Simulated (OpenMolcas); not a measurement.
# Multiconfigurational calculation, with input and output: Ti³⁺

Ti³⁺, among 2 point charges of −2 e at 1.67 Å, linear (D∞h), whose field is part of the energies. Computed at this level: state-averaged SS-CASPT2, IPEA shift 0.25, imaginary shift 0.1 hartree, closed shells 3s 3p correlated, active space 1 electron in the shell 3d, basis ANO-RCC-VTZP, DKH2 scalar Hamiltonian, spin-orbit coupling by RASSI with atomic mean-field integrals (OpenMolcas).

### Summary

| quantity | value |
| --- | --- |
| outcome | converged |
| energy of the lowest spin-free term | −855.23805 hartree |
| energy of the lowest spin-orbit level | −855.23867 hartree |
| CASPT2 correlation energy | −0.2688 hartree |
| largest spread among components of a term | 4.4 cm⁻¹ |
| lowest reference weight | 0.955 |
| hardware | 1 thread of Arm Neoverse V1, 24 GiB of memory available, shared host |
| wall time | 0.77 s |

### Notes

Limits: point charges lack covalency, field too small at true ligand charges.

### The input
```
&GATEWAY
Coord
1

Ti 0.0 0.0 0.0
Basis=ANO-RCC-VTZP
Group=XYZ
NoMove
AngMom=0.0 0.0 0.0
AMFI
XField
1 Angstrom 0
0.000000 0.000000 1.670000 -2.000000
&SEWARD
&RASSCF
FileOrb=start.orb
Symmetry=1
Spin=2
nActEl=1 0 0
Inactive=3 6
Ras2=5 0
CIRoot=5 5 1
SDav=5
CIMx=300
Iter=120 100
PrWF=0.3
OrbListing=Nothing
MaxOrb=0
>>> COPY $Project.JobIph JOB001
&RASSI
NrOfJobIphs=1 5
1 2 3 4 5
IphNames
JOB001
EJob
SpinOrbit
DIPRint=1.0
SOCoupling=1000.0
Subsets=2
Property=9
'ANGMOM' 1 'ANGMOM' 2 'ANGMOM' 3 'MLTPL  1' 1 'MLTPL  1' 2 'MLTPL  1' 3
'AMFI' 1 'AMFI' 2 'AMFI' 3
SOProperty=3
'ANGMOM' 1 'ANGMOM' 2 'ANGMOM' 3
>>> COPY JOB001 $Project.JobIph
&CASPT2
Multistate=5 1 2 3 4 5
NoMult
Frozen=2 3
IPEA=0.25
Imaginary=0.1
MaxIter=60
WThr=0.0 0.3 0.05
PrWF=0.5
NoMix
```

The file start.orb holds starting orbitals from an earlier step. A driver script formed the levels outside the program, from RASSI's spin-orbit matrix and the CASPT2 energies (for multi-state variants, the effective Hamiltonian), averaged over the components of each term or state. The log and the time are those of the CASPT2 step.

Run as:
```bash
OMP_NUM_THREADS=1 MOLCAS_MEM=1689 MOLCAS_PROJECT=a pymolcas a.inp > a.log  # once for each step of the input, in one work folder
```

### Output (extracts)
```
--- CASPT2 ---
Orbital specifications:
      -----------------------

      Symmetry species                           1   2
                                                ag  au
      Frozen orbitals                            2   3
      Inactive orbitals                          1   3
      Active orbitals                            5   0
      Secondary orbitals                        22  23
      Deleted orbitals                           0   0
      Number of basis functions                 30  29
Type of calculation                        SS-CASPT2
      Fock operator                              state-specific
      IPEA shift                                 0.25
      Real shift                                 0.00
      Imaginary shift                            0.10
      The input orbitals will be transformed to quasi-canonical
Reference energy:        -854.9692273054
      E2 (Non-variational):      -0.2687224087
      Shift correction:          -0.0000889017
      E2 (Variational):          -0.2688113105
      Total energy:            -855.2380386159
      Residual norm:              0.0000000865
      Reference weight:           0.95699
      Contributions to the CASPT2 correlation energy
      Active & Virtual Only:         -0.0000000000
      One Inactive Excited:          -0.0537354239
      Two Inactive Excited:          -0.2149869848
Reference energy:        -854.9692273054
      E2 (Non-variational):      -0.2687425654
      Shift correction:          -0.0000889432
      E2 (Variational):          -0.2688315086
      Total energy:            -855.2380588141
      Residual norm:              0.0000000865
      Reference weight:           0.95698
      Contributions to the CASPT2 correlation energy
      Active & Virtual Only:         -0.0000000000
      One Inactive Excited:          -0.0537555806
      Two Inactive Excited:          -0.2149869848
::    CASPT2 Root  1     Total energy:   -855.23803862
::    CASPT2 Root  2     Total energy:   -855.23805881
::    CASPT2 Root  3     Total energy:   -855.15897462
::    CASPT2 Root  4     Total energy:   -855.15897462
::    CASPT2 Root  5     Total energy:   -855.14039327
```

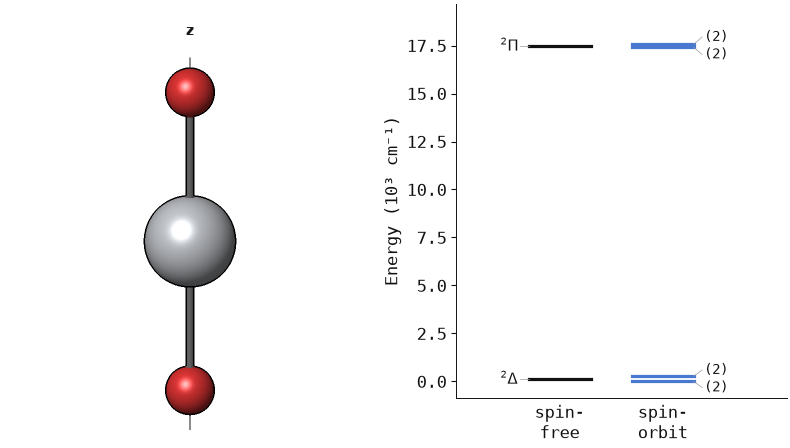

Fig. 1: Ti³⁺ (3d) among 2 point charges of −2 e at 1.67 Å, arranged as: linear (D∞h), with its levels. Labels give the representation in O, Td, D4 or D3 as the site allows (double group for half-integer spin) where it could be assigned and, in brackets, the degeneracy; spin-free states, where drawn, share the zero of the spin-orbit levels. The ground level is a Kramers doublet, 100 % from states of spin multiplicity 2. Its principal g values are 0.00, 0.00 and 2.00, easy-axis. The next level lies at 272 cm⁻¹. The lowest spin-free state is ²Δ, from the free-ion D term; of the same spin there follows at 17,400 cm⁻¹ (²Π) above it.
